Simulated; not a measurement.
# F₂H₃NSSi: inputs that go wrong

Aim: try 3 inputs for F₂H₃NSSi as typed, read how each ends, and find what has to change.

Program: an electronic-structure code, Gaussian basis. Level of theory: the settings change from run to run. These are calculated values, not measurements.

**1. The relaxed structure**

The structure was relaxed beforehand with PBE0-D4 in a triple-zeta def2 set.

SMILES `N[Si](F)(F)S`, 8 atoms, charge 0, spin multiplicity 1.

Atoms are counted from 1 here; the program's logs count them from 0.

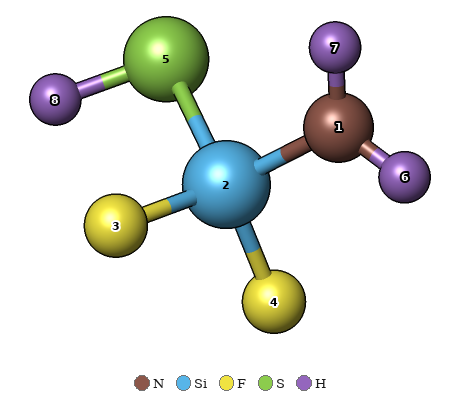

The structure; nitrogen brown, silicon blue, fluorine yellow, sulfur green, hydrogen purple; atoms are numbered from 1 in the order of the file.

**2. Try 1**

Contents of in.yaml:

```yaml
crystal:
  periodic: [false, false, false]
  atoms:
    - {symbol: N, position_ang: [0.878565, 2.326475, 0.849874]}
    - {symbol: Si, position_ang: [-0.233958, -0.201764, -0.708706]}
    - {symbol: F, position_ang: [1.740408, -1.674917, -2.427658]}
    - {symbol: F, position_ang: [-2.268605, 0.832730, -2.648956]}
    - {symbol: S, position_ang: [-1.669386, -2.817164, 1.922162]}
    - {symbol: H, position_ang: [0.833066, 4.073294, 0.102137]}
    - {symbol: H, position_ang: [2.037398, 2.178094, 2.346915]}
    - {symbol: H, position_ang: [-1.143255, -4.824840, 0.458785]}
basis:
  gaussian: {orbitals: x2c-TZVPPall}
magnetization: {spin_polarized: true, initial_magnetization: 2}
hamiltonian: {xc: {name: HF}}
correlation: {method: mp2, electrons: all}
output: {forces: true}
```

Run with:

```console
> dft run in.yaml --threads 4 --pin off --events-out ev --progress --plain --max-ram 10444MiB
```

The log of the run:

```text
Functional definition: HF
  name "HF"
  cite "Fock, Z. Phys. 61, 126 (1930) doi:10.1007/BF01340294"
  parent pbe
  exchange = exact_x
  correlation = 0
1306 factors; integrals over basis functions are off by at most 1.2e-3 eV
mean field evaluation 1: about -25642.6208 eV, gradient 4.2e1 eV
mean field evaluation 2: about -25642.6249 eV, gradient 4.2e1 eV
mean field evaluation 4: about -25650.5165 eV, gradient 9.0e0 eV
mean field evaluation 8: about -25650.9948 eV, gradient 3.5e0 eV
mean field evaluation 16: about -25659.8099 eV, gradient 3.1e-1 eV
mean field evaluation 32: about -25630.6757 eV, gradient 4.6e1 eV
mean field evaluation 64: about -25655.6494 eV, gradient 2.4e0 eV
mean field evaluation 96: about -25659.7376 eV, gradient 3.3e-1 eV
mean field evaluation 128: about -25659.6620 eV, gradient 2.8e0 eV
mean field evaluation 160: about -25659.1809 eV, gradient 1.1e0 eV
mean field evaluation 192: about -25659.8040 eV, gradient 6.0e-2 eV
mean field evaluation 224: about -25652.4540 eV, gradient 5.9e0 eV
mean field evaluation 256: about -25650.9161 eV, gradient 9.4e-2 eV
mean field evaluation 288: about -25658.4581 eV, gradient 6.6e-2 eV
mean field evaluation 320: about -25659.7894 eV, gradient 9.7e-1 eV
mean field evaluation 352: about -25658.2603 eV, gradient 7.6e-2 eV
mean field -25659.80461971 eV, -942.9804269342 hartree, gradient 3.6e-6 eV, S^2 6.418830; 18 other end points of the search recorded, 0 dependent functions left out
reference -25659.80461971 eV, -942.9804269342 hartree; 30, 28 occupied and 189, 191 virtual orbitals, 1306 factors
second order -29.41750771 eV of doubles, -0.00000000 eV of singles
the calculation of the forces begins
Error: SIGTERM received: run cancelled behind 361 evaluations of the mean field
```

Run time: 95 s. Hardware: 4 threads of Arm Neoverse V1, shared host.

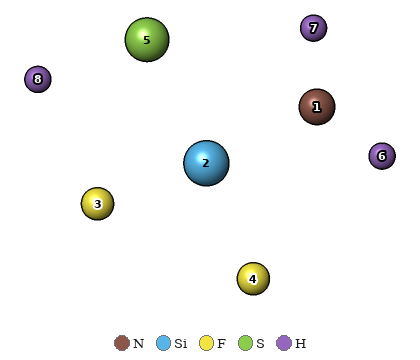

The geometry of this input.

What is wrong: The run hit its time limit. The coordinates are in bohr but typed as ångström. The shortest distance is 1.90 Å (N1–H7), against 1.00 Å in the relaxed molecule. It also asks for charge 0 and multiplicity 3, another species or state than the molecule above. Cure: take the coordinates from the file in ångström, and set charge and spin to those of the species named.

**3. Try 2**

Contents of in.yaml:

```yaml
crystal:
  periodic: [false, false, false]
  atoms:
    - {symbol: N, position_ang: [0.464916, 1.231117, 0.449734]}
    - {symbol: Si, position_ang: [-0.123805, -0.106769, -0.375031]}
    - {symbol: F, position_ang: [0.920984, -0.886328, -1.284661]}
    - {symbol: F, position_ang: [-1.200493, 0.440661, -1.401767]}
    - {symbol: S, position_ang: [0.740839, 2.155494, 0.104049]}
    - {symbol: H, position_ang: [0.440839, 2.155494, 0.054049]}
    - {symbol: H, position_ang: [1.078144, 1.152597, 1.241933]}
    - {symbol: H, position_ang: [-0.604984, -2.553194, 0.242779]}
basis:
  gaussian: {orbitals: def2-mTZVP}
hamiltonian: {xc: {name: SVWN5}}
scf: {lower_state_search: light}
```

The command is unchanged.

The log of the run:

```text
Functional definition: SVWN5
  name "SVWN5"
  cite "Dirac, Proc. Camb. Phil. Soc. 26, 376 (1930) doi:10.1017/S0305004100016108"
  cite "Slater, Phys. Rev. 81, 385 (1951) doi:10.1103/PhysRev.81.385"
  cite "Vosko, Wilk & Nusair, Can. J. Phys. 58, 1200 (1980) doi:10.1139/p80-159"
  exchange = slater_x
  correlation = vwn5_c
996 factors; their error is unknown
mean field evaluation 1: about -25324.7126 eV, gradient 1.2e2 eV
mean field evaluation 2: about -25221.1180 eV, gradient 2.2e2 eV
mean field evaluation 4: about -25322.6754 eV, gradient 7.2e1 eV
mean field evaluation 8: about -25349.6404 eV, gradient 3.0e-2 eV
mean field evaluation 16: about -25347.8686 eV, gradient 1.1e1 eV
mean field -25349.61509610 eV, -931.5811721953 hartree, gradient 1.8e-5 eV, S^2 0.000000; 3 other end points of the search recorded, 0 dependent functions left out
reference -25349.61513009 eV, -931.5811734445 hartree; 29, 29 occupied and 81, 81 virtual orbitals, 996 factors
Total energy: -25349.61513009 eV, -931.5811734445 hartree
```

Run time: 0.9 s. Hardware: 4 threads of Arm Neoverse V1, shared host.

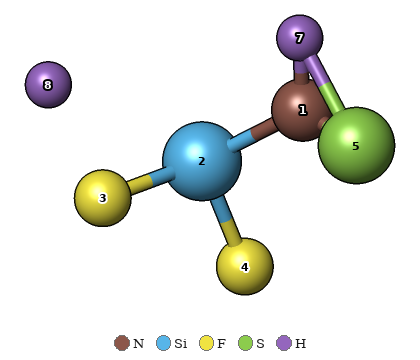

The geometry of this input.

Diagnosis: The run converged, but a converged run isn't a right one. One atom was put on top of another. The shortest distance is 0.30 Å (S5–H6), against 1.00 Å in the relaxed molecule. Its energy is no property of the relaxed molecule. Cure: restore the atom's position.

**4. Try 3**

Contents of in.yaml:

```yaml
crystal:
  periodic: [false, false, false]
  atoms:
    - {symbol: N, position_ang: [0.464916, 1.231117, 0.449734]}
    - {symbol: Si, position_ang: [-0.123805, -0.106769, -0.375031]}
    - {symbol: F, position_ang: [0.920984, -0.886328, -1.284661]}
    - {symbol: F, position_ang: [-1.200493, 0.440661, -1.401767]}
    - {symbol: S, position_ang: [-0.883401, -1.490779, 1.017164]}
    - {symbol: H, position_ang: [0.440839, 2.155494, 0.054049]}
    - {symbol: H, position_ang: [1.078144, 1.152597, 1.241933]}
    - {symbol: H, position_ang: [-0.604984, -2.553194, 0.242779]}
basis:
  gaussian: {orbitals: def2-TZVPP}
magnetization: {spin_polarized: true, initial_magnetization: 1}
hamiltonian: {xc: {name: PBE0-DH}}
```

The command is unchanged.

The log of the run:

```text
Error: a molecule whose nuclei and cores have a total charge of 58 cannot have a net charge of 0 together with 1 unpaired electrons
```

Wall time 0.05 s (4 threads of Arm Neoverse V1, shared host).

**Diagnosis.** Refused before any calculation. The number of unpaired electrons doesn't fit the electron count. Fix: make charge and initial_magnetization agree: an even electron count takes an even number of unpaired electrons.

**5. Summary**

| try | level | ended | cause | time |
| --- | --- | --- | --- | --- |
| 1 | MP2/x2c-TZVPPall | timeout | the coordinates are in bohr but typed as ångström | 95 s |
| 2 | SVWN5/def2-mTZVP | converged | one atom was put on top of another | 0.9 s |
| 3 | PBE0-DH/def2-TZVPP | refused | the number of unpaired electrons doesn't fit the electron count | 0.05 s |

1 timeout, 1 converged, 1 refused. A refusal costs next to no computing time. The dangerous case is the input that converges on a wrong geometry, charge, spin, basis or grid: often only a look at the input shows it.
